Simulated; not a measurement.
# Band structure of TiO₂

Anatase (TiO₂) (space group I4₁/amd, No. 141), with a = 3.784 Å and c = 9.515 Å. These bands were taken from a PBE calculation by the program (a plane-wave cutoff of 420 eV and 6 × 6 × 6 k-points). Dots are the computed points. Zero is the top of the valence band.

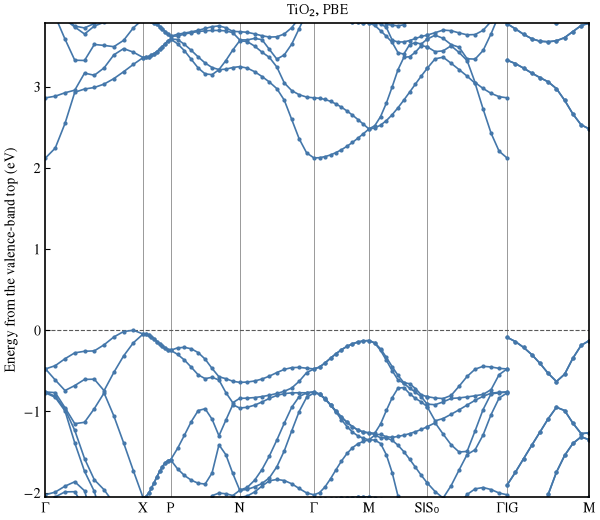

Along this path the valence-band top lies between X and Γ (about 10 % of the way from X) and the conduction-band bottom at Γ. That makes an indirect gap of 2.12 eV. Vertical transitions start at 2.46 eV, between Γ and M (about 50 % of the way from Γ). Gaps from PBE tend to fall short of measured ones, often by a third or more.

| point | highest filled (eV) | lowest empty (eV) | difference (eV) |
| --- | --- | --- | --- |
| Γ | −0.48 | 2.12 | 2.60 |
| X | −0.05 | 3.36 | 3.40 |
| P | −0.25 | 3.58 | 3.83 |
| N | −0.64 | 3.25 | 3.89 |
| M | −0.13 | 2.48 | 2.60 |
| S | −0.82 | 3.22 | 4.04 |
| S₀ | −0.82 | 3.22 | 4.04 |
| G | −0.09 | 3.33 | 3.41 |

Cost of the run (SCF and bands, PBE, TiO2, 6 atoms, k-mesh 6×6×6, cutoff 420 eV): 4.1 s of wall time on 1 × NVIDIA H100 80GB HBM3 (shared by up to 3 runs) with 3 threads of AMD EPYC 7R13 (Zen 3), shared host.
